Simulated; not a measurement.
# Where the states of 1H-MoTe₂ monolayer lie

1H-MoTe₂ monolayer; a = 3.560 Å in the plane. Calculated with the LDA functional (a plane-wave cutoff of 420 eV and 12 × 12 × 1 k-points). The curves are smoothed (Gaussian, σ = 0.14 eV). Zero is the top of the valence band.

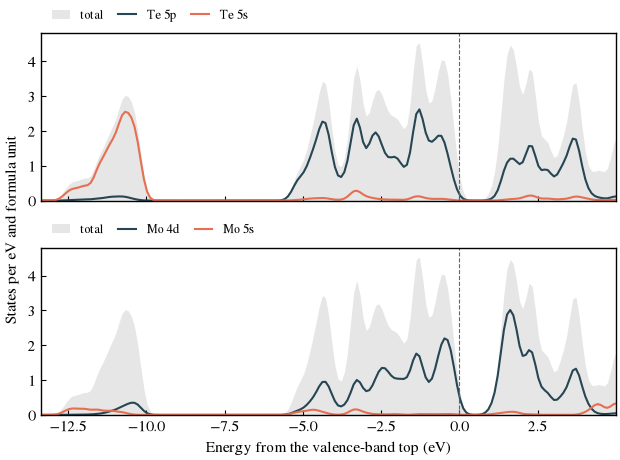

**Which shell gives the states between −12.8 and −10.0 eV, and how many electrons per formula unit do they hold?** Mostly Te 5s (81 %); 4 electrons.

**What are the lowest empty states made of?** Mostly Mo 4d (61 %) with Te 5p (32 %), counted over 1.5 eV from the edge.

**Which shell makes up most of the top of the valence band?** A mix of Mo 4d (51 %) and Te 5p (45 %), counted over the uppermost 1 eV.

**Where in the plot is the highest peak of filled states, and what makes it?** Near −1.3 eV; a mix of Te 5p (57 %) and Mo 4d (38 %).

LDA as a rule gives too small a gap. The run has no spin–orbit coupling, which matters for Te.

Cost of the run (SCF, states at listed k-points, fields at the nuclei and DOS, LDA, Te2Mo, 3 atoms, k-mesh 12×12×1, cutoff 420 eV): 4.9 s of wall time on 8 threads of Arm Neoverse V2, shared host.
